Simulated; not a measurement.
**Mg4O: geometry relaxation (part 2 of 4)**

Mg4O (slab, 15 atoms in the cell); DFT PBE+D3(BJ), scalar-relativistic, plane waves, PAW, no spin polarisation; cutoff 420 eV, 3×4×1 k-mesh, Gaussian smearing of 0.1 eV. The structure derives from an entry of the Crystallography Open Database. The input holds or restrains some coordinates. It belongs to a series of runs on one base structure; here: 1 O3 a cell, flat, over a bridge Mg-Mg site.

Geometry of the input (Å; fractional positions):
```
6.2975  0.0000  0.0000
0.0000  5.0546  0.0000
0.0000  0.0000  24.3628
Mg 0.5000  0.7500  0.3284
Mg 0.0000  0.7500  0.3284
Mg 0.7500  0.2500  0.3657
Mg 0.2500  0.2500  0.3657
Mg 0.7500  0.7500  0.4403
Mg 0.2500  0.7500  0.4403
Mg 0.0000  0.2500  0.4745
Mg 0.5000  0.2500  0.4745
Mg 0.0000  0.7500  0.5538
Mg 0.5000  0.7500  0.5538
Mg 0.2500  0.2500  0.5849
Mg 0.7500  0.2500  0.5849
O  -0.1250  0.0000  0.6892
O  0.0090  0.2110  0.6892
O  0.2030  0.1755  0.6892
```

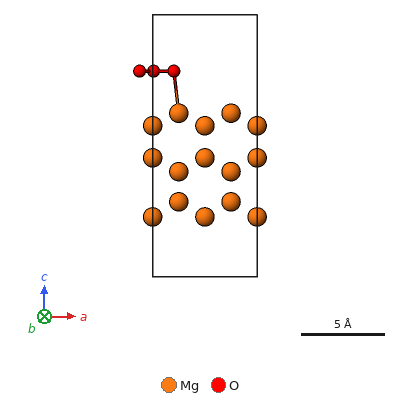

Fig. 1: The geometry at step 1 of the log (ball-and-stick view of the cell of the calculation, with the vacuum cut short, along the b axis).

## Log, continued
```
SCF iter   1: F=—  HF=-24793.264098 eV  |F-HF|=—  |Δ(HF+E_count)|=         —  Δρ=8.88e-4  dr2=8.34e-3  ethr=7.70e-5  p=0.003 e·Å  D=7.09e-4 V/Å  ΔV_dip=-0.02 eV  dr2_dipole=1.80e-5  V_vac-E_F(+/−)=3.69/3.71 eV  ⟨swp⟩=3.0  Hψ=955  notcnv=0  defer=60
efield: sawtooth ramp at fractional position 0.9888 (handed on by an earlier solve), width 0.0400; the density the first Hamiltonian is built on has a dipole p = 0.003 e·Å; the dipole correction subtracts the counter field D = 7.09e-4 V/Å, which shifts the + side's vacuum level by -0.02 eV against the − side's; the planar-averaged density in the ramp window peaks in size at 1.8e-6 e/Å³
preconditioner: auto → LDOS  [metal: Δε(μ)=0.045 eV  Ē_g=5.532 eV  σ=0.100 eV  W_gap=0.25  n_scr=108 (ndim 8)  ℏωp=8.0 eV  f_vac=0.580  D(μ)=4.63/eV (n_scr^D=14)  β→1.0]
SCF iter   2: F=—  HF=-24793.262662 eV  |F-HF|=—  |Δ(HF+E_count)|=   1.44e-3  Δρ=4.95e-4  dr2=2.77e-3  ethr=6.04e-6  p=0.002 e·Å  D=3.69e-4 V/Å  ΔV_dip=-0.01 eV  dr2_dipole=9.09e-5  V_vac-E_F(+/−)=3.69/3.70 eV  ⟨swp⟩=2.1  Hψ=877  notcnv=0  defer=60
SCF iter   3: F=—  HF=-24793.261670 eV  |F-HF|=—  |Δ(HF+E_count)|=   9.92e-4  Δρ=1.01e-4  dr2=1.24e-4  ethr=2.01e-6  p=-0.004 e·Å  D=-9.08e-4 V/Å  ΔV_dip=0.02 eV  dr2_dipole=3.40e-6  V_vac-E_F(+/−)=3.73/3.70 eV  ⟨swp⟩=2.0  Hψ=676  notcnv=0  defer=60
SCF iter   4: F=—  HF=-24793.261660 eV  |F-HF|=—  |Δ(HF+E_count)|=   1.01e-5  Δρ=5.14e-5  dr2=2.08e-5  ethr=9.00e-8  p=-0.003 e·Å  D=-7.39e-4 V/Å  ΔV_dip=0.02 eV  dr2_dipole=1.38e-10  V_vac-E_F(+/−)=3.72/3.70 eV  ⟨swp⟩=2.9  Hψ=708  notcnv=0  defer=60
SCF iter   5: F=—  HF=-24793.261589 eV  |F-HF|=—  |Δ(HF+E_count)|=   7.05e-5  Δρ=9.50e-6  dr2=1.44e-6  ethr=1.50e-8  p=-0.004 e·Å  D=-8.30e-4 V/Å  ΔV_dip=0.02 eV  dr2_dipole=4.80e-9  V_vac-E_F(+/−)=3.72/3.70 eV  ⟨swp⟩=2.0  Hψ=676  notcnv=0  defer=60
SCF iter   6: F=—  HF=-24793.261589 eV  |F-HF|=—  |Δ(HF+E_count)|=   3.39e-7  Δρ=4.09e-6  dr2=1.97e-7  ethr=1.04e-9  p=-0.004 e·Å  D=-8.59e-4 V/Å  ΔV_dip=0.02 eV  dr2_dipole=2.36e-8  V_vac-E_F(+/−)=3.72/3.70 eV  ⟨swp⟩=2.1  Hψ=669  notcnv=0  defer=60
SCF iter   7: F=-24793.261590 eV  HF=-24793.261590 eV  |F-HF|=1.68e-8  |Δ(HF+E_count)|=   2.04e-7  Δρ=1.02e-6  dr2=1.82e-8  ethr=7.25e-11  p=-0.004 e·Å  D=-8.73e-4 V/Å  ΔV_dip=0.02 eV  dr2_dipole=6.29e-10  V_vac-E_F(+/−)=3.72/3.70 eV  ⟨swp⟩=19.4  Hψ=4158  notcnv=0
SCF 36 converged in 7 iterations: F = -24793.261590 eV  dr2 = 1.82e-8
relax step  36: F+E_penalty+E_count = -24793.26158967 eV  Δ(F+E_penalty+E_count) = -1.241e-3 eV  max|allowed force component| = 1.657e-2 eV/Å  Δτ_max = 0.0275 Å  (7 SCF iters, accepted)
```

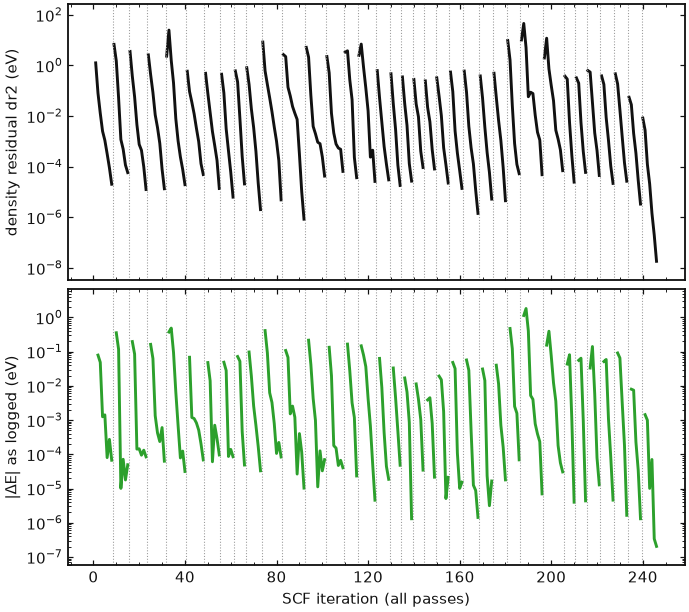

Fig. 2: Convergence of the self-consistent field: density residual dr2 and size of the energy change against the SCF iteration. The dotted lines part the SCF passes of the relaxation: geometry steps, rejected trials and re-solves on a re-selected basis. The 36 passes take 5 to 10 iterations each, 246 in all.

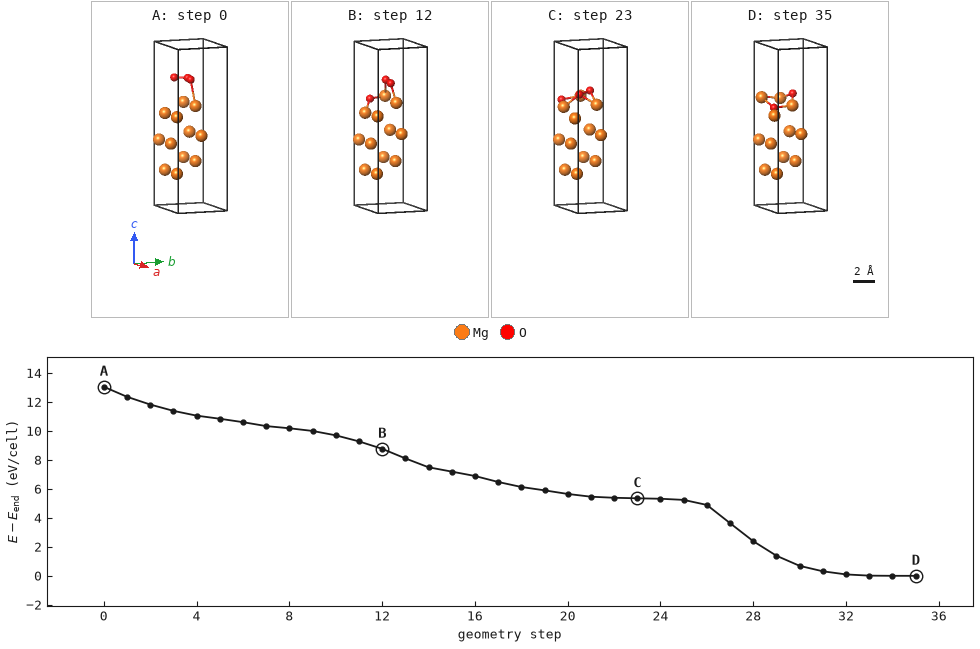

Fig. 3: Frames of the restrained relaxation (ball-and-stick view of the cell of the calculation, with the vacuum cut short (origin shifted), seen slightly off an axis) above the curves, on which the letters mark them (the first geometry is step 0 here and step 1 in the log).

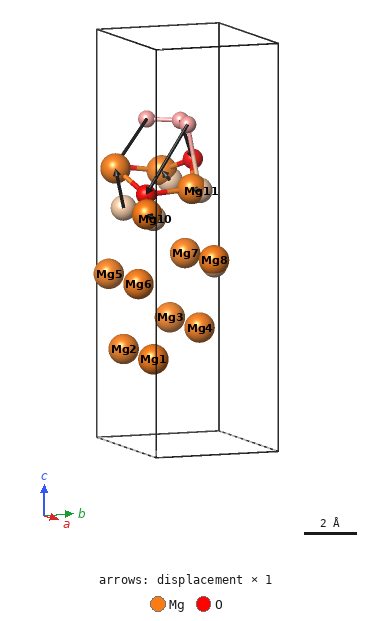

Fig. 4: Start (faint) and end (solid) with the displacements as black arrows, at true length (ball-and-stick view of the cell of the calculation, with the vacuum cut short (origin shifted), seen slightly off an axis). Over 35 geometry steps the energy falls by 13.056 eV per cell of the calculation. Largest force component left free by the constraints: 4.1 eV/Å at the start, 0.017 eV/Å at the end. The largest move is that of O15, 3.18 Å. Largest moves by element: O 3.18 Å, Mg 1.58 Å. The lattice vectors keep their values. Distances before and after: Mg10–O15 4.358 → 1.886 Å, Mg9–O14 4.277 → 1.891 Å, Mg10–O13 4.247 → 1.891 Å, Mg9–O15 4.138 → 1.876 Å. New near contacts form: Mg10–O13 (4.25 → 1.89 Å), Mg10–O15 (4.36 → 1.89 Å), Mg11–O14 (2.97 → 1.89 Å), Mg12–O13 (2.94 → 1.89 Å). Near contacts open: O13–O14 (1.36 → 3.12 Å), O14–O15 (1.23 → 3.10 Å). (Atoms are counted from 1 in the order of the input.)

```
WARN: The output density's exchange-correlation potential varies sharply where the density is thin. Do not read a vacuum level from v_tot or v_xc, or from such a field of the output density. On a cell that repeats whose density bears no net charge and no dipole along the vacuum's axis use v_es (v_loc + v_h of the components); under efield.dipole_correction with no amplitude use v_es + v_field, which holds any external_charges[].barrier, or the levels of the report's work_function block, which leave it out; under a non-zero efield.amplitude the vacuum is tilted and has no level; on a cell that repeats and bears such a dipole with no correction it is tilted too, and efield.dipole_correction with no amplitude gives each side of its ramp a level where efield: is served; in a cell that repeats whose density bears a net charge (total_charge, or a fill off its count) it is curved and has none; of a slab under crystal.periodic whose density bears no net charge use v_es, which has a level on each side, short of where the two are joined; of another it falls or rises all the way out and has none; of a slab beside external_charges read slab_vacuum_level instead, which it has where they leave it neutral. The grid or the basis barely resolves most such structure, and the values can differ between equally converged runs; as a rule a tighter scf.convergence.dr2_threshold does not remove it. Where the density itself ripples (under the LDA too) a higher basis.ecutwfc lessens it. The files hold the spikes' plane waves up to the density's cutoff. Files: v_tot_of_output_density and the like, and their columns of v_z.tsv (output.write_potential); v_xc_of_output_density and the like, and their columns of v_comp_z.tsv (output.write_potential_components). Measured: with its Gaussian average of σ = 0.25 Å subtracted twice, the exchange-correlation potential is over 0.1 eV at 7 of the grid points where the equally averaged density (valence and model cores) is under 1e-3 e/Å³, and 0.135 eV at the most among them, at an averaged density of 1.1e-7 e/Å³. The input density's (outcome.potential() and, of a run that writes arrays, v_tot and v_xc) is over 0.1 eV, so measured, at 1 points of its own thin density, 0.118 eV at the most. See output.write_potential in the manual, Limitations
SCF converged after 7 iterations
Free energy (F): -24793.261590 eV
Harris-Foulkes:  -24793.261590 eV  (|F-HF|=1.68e-8)
Internal energy: -24793.238535 eV  (E = F + TS)
E sigma→0 (E₀):  -24793.250062 eV
Entropy (-TS):   -0.023055 eV (-1.537 meV/atom)
Fermi energy:    -0.168465 eV
Dipole field:    D = -0.000890 V/Å  (p = -0.003813 e·Å, saw-weighted, corrected)
Work function:   Φ+ = 3.7243 eV   Φ− = 3.7026 eV
Levels:          The Fermi level and band energies are counted from a zero that moves with the ramp; work functions are not
--- Per-component energies (eV) ---
  E_band       = -5103.461548
  E_kinetic    = 1432.050117
  E_local      = -108392.659388  (includes V_loc(G=0)·N_el)
  E_nonlocal   = 1292.075387
  E_hartree    = 50865.682026
  E_xc         = -565.478702
  E_vxc        = -726.211314  (∫ρ·V_xc dr)
  E_paw        = -3981.788361  (= ΣΔE_a)
  E_vpaw       = -440.032146  (= ΣTr[D̂ρ^β])
  E_aug_tail   = 0.007322  (compensation charges beyond the density's cutoff)
  E_efield     = 0.000002  (sawtooth field / dipole correction)
  E_vefield    = -0.072943  (∫n·V_field dr)
  E_ewald      = 34559.655468
  E_disp       = -2.782408  (pairwise vdW)
  E_smearing   = -0.023055  (= −TS)
  E_closure    = -0.000000  (closes the sum)
  Σ components = -24793.261590   (vs F -24793.261590, Δ=0.00e0)
--- Forces (eV/Å), atoms counted from 1 ---
  atom   1  Mg     0.00092001    -0.00170768    -0.14293108
  atom   2  Mg    -0.00218868     0.01000883    -0.04922924
  atom   3  Mg    -0.01650052     0.00447716    -0.25526774
  atom   4  Mg     0.02560426    -0.01217779    -0.21969696
  atom   5  Mg    -0.00579125     0.01044308     0.27288346
  atom   6  Mg     0.00014133     0.00102717     0.39714245
  atom   7  Mg     0.00279703     0.00010808    -0.00279104
  atom   8  Mg     0.00121512     0.00088168     0.00045044
  atom   9  Mg    -0.01484557     0.00567535     0.00827627
  atom  10  Mg    -0.00753553     0.00763066     0.00215621
  atom  11  Mg    -0.00334783     0.00349081     0.01017931
  atom  12  Mg     0.00287730    -0.00670742     0.00565487
  atom  13  O     -0.00397080    -0.01073035    -0.00080292
  atom  14  O      0.00401688     0.00302040    -0.01248677
  atom  15  O      0.01656737    -0.01543251    -0.01340862
  max |Σ_I F_I| component: 1.29e-4 eV/Å
--- Band table (eV; the first three rows and the last of 7) ---
  k-point 0: bands = ["-76.4041", "-76.3054", "-76.2940", "-76.2484", "-76.1974", "-76.1788", "-76.1619", "-75.9919", "-75.2681", "-75.1676", "-74.9445", "-74.5435", "-43.2002", "-43.1474", "-43.1301", "-43.0880", "-43.0667", "-43.0602", "-43.0452", "-43.0363", "-43.0335", "-43.0181", "-42.9963", "-42.9933", "-42.9659", "-42.9536", "-42.9458", "-42.9420", "-42.9359", "-42.9319", "-42.9130", "-42.9095", "-42.9014", "-42.7547", "-42.7407", "-42.7374", "-42.1179", "-42.0168", "-42.0060", "-41.9602", "-41.9070", "-41.8598", "-41.7728", "-41.6952", "-41.6423", "-41.4179", "-41.2687", "-41.2368", "-18.0104", "-17.5786", "-17.5501", "-6.6157", "-5.0915", "-4.6421", "-4.5598", "-4.0676", "-3.6032", "-3.5271", "-3.4054", "-3.0468", "-2.9449", "-2.8910", "-2.8208", "-2.5477", "-2.2383", "-1.1665", "-0.9625", "-0.6611", "-0.5038", "-0.3376", "0.7428", "1.3882", "1.4584", "1.6231", "1.7152", "2.1506", "2.3623", "2.7006", "3.0018", "3.2288", "3.2751", "3.4418", "3.7978", "3.9865"]
  k-point 1: bands = ["-76.4040", "-76.3054", "-76.2940", "-76.2484", "-76.1974", "-76.1788", "-76.1619", "-75.9919", "-75.2681", "-75.1676", "-74.9446", "-74.5435", "-43.2002", "-43.1473", "-43.1303", "-43.0881", "-43.0668", "-43.0601", "-43.0454", "-43.0365", "-43.0334", "-43.0175", "-42.9961", "-42.9936", "-42.9661", "-42.9536", "-42.9457", "-42.9421", "-42.9374", "-42.9291", "-42.9155", "-42.9082", "-42.9013", "-42.7548", "-42.7407", "-42.7373", "-42.1179", "-42.0168", "-42.0060", "-41.9603", "-41.9070", "-41.8598", "-41.7729", "-41.6953", "-41.6421", "-41.4179", "-41.2689", "-41.2367", "-17.9457", "-17.6302", "-17.5535", "-6.2634", "-5.1576", "-4.6530", "-4.3971", "-4.2796", "-3.5889", "-3.4786", "-3.3389", "-3.2484", "-3.0892", "-2.8745", "-2.6888", "-2.4603", "-2.3904", "-1.8618", "-1.0721", "-0.8141", "-0.3539", "-0.1882", "0.3845", "0.6491", "1.1705", "1.6253", "1.7192", "2.0419", "2.2933", "2.5394", "2.7448", "3.0044", "3.4461", "3.7946", "3.9185", "4.0041"]
  k-point 2: bands = ["-76.4040", "-76.3054", "-76.2940", "-76.2485", "-76.1974", "-76.1787", "-76.1619", "-75.9919", "-75.2681", "-75.1676", "-74.9446", "-74.5435", "-43.2002", "-43.1472", "-43.1304", "-43.0882", "-43.0669", "-43.0600", "-43.0455", "-43.0367", "-43.0334", "-43.0169", "-42.9958", "-42.9941", "-42.9664", "-42.9535", "-42.9460", "-42.9420", "-42.9376", "-42.9270", "-42.9178", "-42.9075", "-42.9013", "-42.7548", "-42.7407", "-42.7373", "-42.1179", "-42.0168", "-42.0061", "-41.9604", "-41.9070", "-41.8599", "-41.7731", "-41.6953", "-41.6419", "-41.4179", "-41.2690", "-41.2366", "-17.8215", "-17.7484", "-17.5497", "-5.3806", "-5.2181", "-5.0210", "-4.6682", "-4.5998", "-3.6856", "-3.5057", "-3.3882", "-3.2287", "-2.9839", "-2.8524", "-2.6256", "-2.4738", "-1.6002", "-1.5446", "-1.5196", "-1.4361", "-1.0470", "-0.2817", "0.3151", "0.5754", "0.8153", "0.8778", "1.0728", "2.1860", "2.5113", "2.6787", "2.7927", "3.2562", "3.3033", "3.6133", "4.2681", "4.4308"]
  k-point 6: bands = ["-76.4040", "-76.3054", "-76.2940", "-76.2484", "-76.1974", "-76.1788", "-76.1619", "-75.9919", "-75.2681", "-75.1676", "-74.9445", "-74.5435", "-43.2002", "-43.1473", "-43.1295", "-43.0881", "-43.0668", "-43.0600", "-43.0454", "-43.0367", "-43.0335", "-43.0174", "-42.9948", "-42.9936", "-42.9662", "-42.9541", "-42.9457", "-42.9428", "-42.9376", "-42.9291", "-42.9152", "-42.9082", "-42.9017", "-42.7548", "-42.7408", "-42.7377", "-42.1177", "-42.0162", "-42.0063", "-41.9598", "-41.9075", "-41.8603", "-41.7729", "-41.6953", "-41.6420", "-41.4179", "-41.2688", "-41.2368", "-17.8954", "-17.6874", "-17.5498", "-5.8618", "-5.0021", "-4.6544", "-4.6156", "-4.2381", "-4.1574", "-3.7644", "-3.3500", "-3.2793", "-3.1325", "-2.9065", "-2.8347", "-2.6495", "-2.3374", "-1.6336", "-1.5274", "-0.6542", "-0.4218", "0.1059", "0.4775", "0.8365", "1.5096", "1.9441", "2.1692", "2.5691", "2.6464", "2.9915", "3.1917", "3.4651", "3.6182", "3.6872", "4.0429", "4.2765"]
--- Relaxed structure (36 steps of the walk, 36 accepted, 0 SCFs on fresh bases) ---
  F+E_penalty+E_count = -24793.26158967 eV   max|allowed force component| = 1.657e-2 eV/Å
  atoms:
    - { symbol: Mg, position: [0.5, 0.7500000000000001, 0.3283699722999999] }
    - { symbol: Mg, position: [0.0, 0.7500000000000001, 0.3283699722999999] }
    - { symbol: Mg, position: [0.75, 0.25000000000000006, 0.365679624] }
    - { symbol: Mg, position: [0.25, 0.25000000000000006, 0.365679624] }
    - { symbol: Mg, position: [0.75, 0.7500000000000001, 0.44029892749999994] }
    - { symbol: Mg, position: [0.25, 0.7500000000000001, 0.44029892749999994] }
    - { symbol: Mg, position: [-0.003452757219098728, 0.2552467729557793, 0.47626429350766253] }
    - { symbol: Mg, position: [0.5070632129580108, 0.24380282201801645, 0.48171571046253153] }
    - { symbol: Mg, position: [-0.0036849864293429777, 0.6851678135036148, 0.6172737211021649] }
    - { symbol: Mg, position: [0.50918397386985, 0.6945008595897721, 0.5606709597837528] }
    - { symbol: Mg, position: [0.24629897888375674, 0.19076636478213324, 0.5877067844491474] }
    - { symbol: Mg, position: [0.7418569024765569, 0.18707382289900512, 0.6007436901543467] }
    - { symbol: O, position: [-0.28174639692834014, -0.18301933845657448, 0.6102817055110208] }
    - { symbol: O, position: [0.006087634217577164, 0.31383770355416973, 0.6265050085471084] }
    - { symbol: O, position: [0.2388159581034276, -0.1822095600241504, 0.5820478572363866] }
```

## Trajectory as extended XYZ (Å, eV, eV/Å), 31 of the 36 frames kept, from step=1 to step=36
```
15
Lattice="6.2975 0.0000 0.0000 0.0000 5.0546 0.0000 0.0000 0.0000 24.3628" Properties=species:S:1:pos:R:3:forces:R:3 step=1 energy=-24780.20530
Mg    3.1488    3.7909    8.0000   -0.0019   0.0370   0.0417
Mg    0.0000    3.7909    8.0000    0.0030   0.0322   0.0457
Mg    4.7231    1.2636    8.9090    0.0178  -0.0467  -0.2008
Mg    1.5744    1.2636    8.9090   -0.0158  -0.0215  -0.2177
Mg    4.7231    3.7909   10.7269    0.0049   0.0202   0.1387
Mg    1.5744    3.7909   10.7269   -0.0064   0.0091   0.1288
Mg    0.0000    1.2636   11.5608   -0.0177  -0.0171   0.0760
Mg    3.1488    1.2636   11.5608    0.0223  -0.0083   0.0133
Mg    0.0000    3.7909   13.4932   -0.0286  -0.0335   0.0679
Mg    3.1488    3.7909   13.4932    0.0050  -0.0206  -0.0417
Mg    1.5744    1.2636   14.2496    0.0687  -0.0521   0.7099
Mg    4.7231    1.2636   14.2496    0.0346  -0.1601   0.5547
O    -0.7872    0.0000   16.7896    0.3005  -0.3536  -0.8048
O     0.0567    1.0665   16.7896   -4.1085   1.8628   0.3152
O     1.2781    0.8871   16.7896    3.7152  -1.2454  -0.8270
15
Lattice="6.2975 0.0000 0.0000 0.0000 5.0546 0.0000 0.0000 0.0000 24.3628" Properties=species:S:1:pos:R:3:forces:R:3 step=2 energy=-24780.89755
Mg    3.1488    3.7909    8.0000   -0.0002   0.0511   0.0509
Mg    0.0000    3.7909    8.0000    0.0017   0.0420   0.0466
Mg    4.7231    1.2636    8.9090    0.0141  -0.0500  -0.1805
Mg    1.5744    1.2636    8.9090   -0.0140  -0.0429  -0.2001
Mg    4.7231    3.7909   10.7269    0.0117   0.0137   0.1349
Mg    1.5744    3.7909   10.7269   -0.0100   0.0069   0.1230
Mg   -0.0021    1.2594   11.5876   -0.0192  -0.0057   0.1181
Mg    3.1529    1.2610   11.5761    0.0288  -0.0193   0.0747
Mg   -0.0024    3.7803   13.5141   -0.0329  -0.0192   0.1166
Mg    3.1509    3.7828   13.4959    0.0231  -0.0687  -0.0484
Mg    1.5889    1.2587   14.3346   -0.0254  -0.1040   0.9777
Mg    4.7253    1.2417   14.3468    0.1113  -0.2551   0.7614
O    -0.7979    0.0295   16.5971   -0.0108   0.5000  -1.0977
O     0.0356    1.1075   16.8609   -1.8393   0.2325   0.4055
O     1.2880    0.8660   16.6539    1.7519  -0.2767  -1.2805
```

The PBE+D3(BJ) relaxation behind this (15 atoms in its input) took 9.6 min of wall time on 4 threads of Arm Neoverse V1, with a peak memory of 1.6 GiB. Command: `dft run input.yaml --threads 4 --pin off --max-ram 10240MiB --backend cpu --events-out ev --progress --plain --runs-dir out`. The host was shared with other jobs. The program was a development build.
